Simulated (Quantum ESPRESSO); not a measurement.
# Vibrational spectrum of crystalline Ag

Silver (Ag) in the cubic space group Fm3̄m, with a = 4.002 Å. The plot shows phonons computed with LDA in Quantum ESPRESSO by density-functional perturbation theory on 4 × 4 × 4 wavevectors (a plane-wave cutoff of 1170 eV and 16 × 16 × 16 k-points), at the computed lattice constants. The density of states beside it is slightly smoothed.

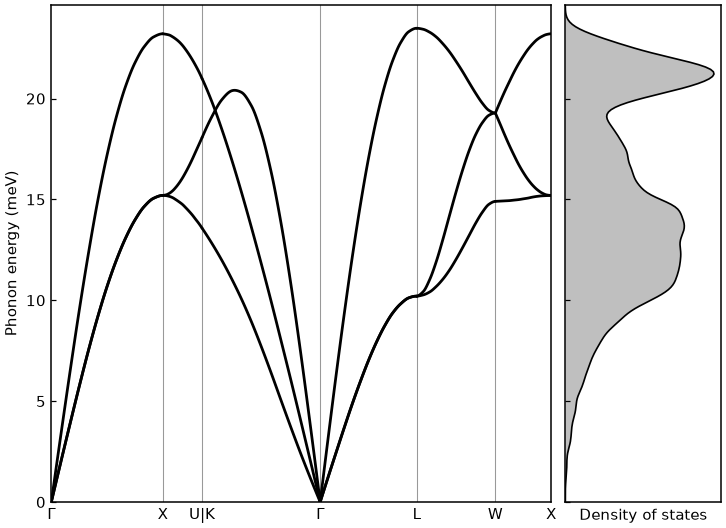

There is one atom in the primitive cell, so all three branches are acoustic. On the lines shown the spectrum ends at 23.5 meV, at L. The density of states peaks near 21.2 meV; half of all modes lie below 14.5 meV. Along Γ–X, for example, the two lowest branches coincide: they are the transverse acoustic pair, which reaches 15.2 meV at X. The slopes of the acoustic branches next to Γ give speeds of sound towards X of 2.2 km/s for the two transverse waves and 3.8 km/s for the longitudinal one.

Measured cost of this study's runs, whether or not they are used above (LDA, Ag, 1 atom, k-mesh 16×16×16, cutoff 86 Ry, q-mesh 4×4×4), on shared hosts:

| program | run | hardware | wall time |
| --- | --- | --- | --- |
| Quantum ESPRESSO's ph.x | phonons by linear response | 4 MPI ranks of Arm Neoverse V1 | 52 min |
| Quantum ESPRESSO's matdyn.x | phonon dispersion | 1 thread of Arm Neoverse V1 | 0.46 s |

Each time is that of one step. Some steps read the files of earlier runs, which need not all be listed here.

[This study's Quantum ESPRESSO runs used version 7.5.]
